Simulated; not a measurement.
# Optical response of ZnInGaO₄

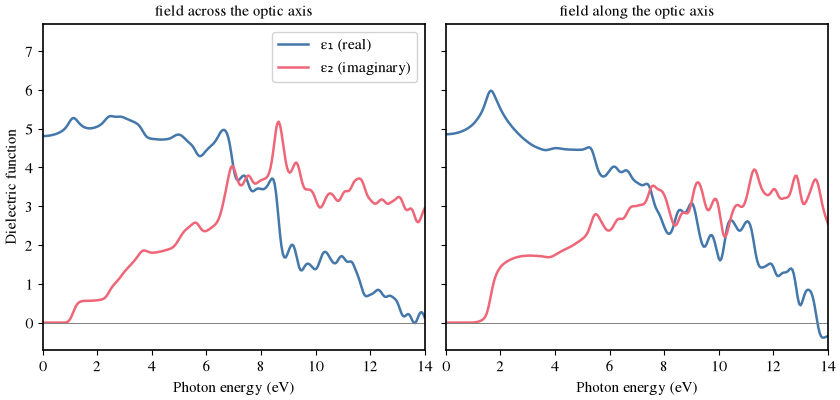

ZnInGaO₄ in the trigonal space group R3m; a = 3.361 Å and c = 26.140 Å. The run used PBE, for independent particles, on a mesh of 8 × 8 × 8 k-points, with Gaussian lines of 0.25 eV full width.

With the ions held still, the dielectric constant at zero frequency is 4.81 with the field across the optic axis; its root, 2.19, is the refractive index between the lattice vibrations and the gap. ε₂ is largest at 8.7 eV, where it reaches 5.18, with further clear peaks at 6.9 and 11.6 eV. With the field along the optic axis, ε₁ starts from 4.86 (an index of 2.20). ε₂ is largest at 11.3 eV (3.95) and almost as large at 12.8 eV, with further clear peaks at 9.2 and 13.5 eV. The smallest vertical gap on the mesh is 1.07 eV.

Weak waves in the curves can still stem from the k-mesh. The attraction between electron and hole is left out; it would move strength to lower energies. Local fields are left out too. Since PBE tends to underestimate gaps, a measured spectrum probably starts at higher energy, and what the run absorbs below the true gap is an error of the functional. Spin–orbit coupling, sizeable for In, isn't included. Whether ZnInGaO₄ takes this structure at room conditions isn't tested here.

Values given without a source come from calculations.

The run (SCF and optical response, PBE, ZnInGaO4, 7 atoms, k-mesh 8×8×8, cutoff 420 eV, dense mesh 8×8×8) took 75 s on 4 threads of Arm Neoverse V1, shared host.
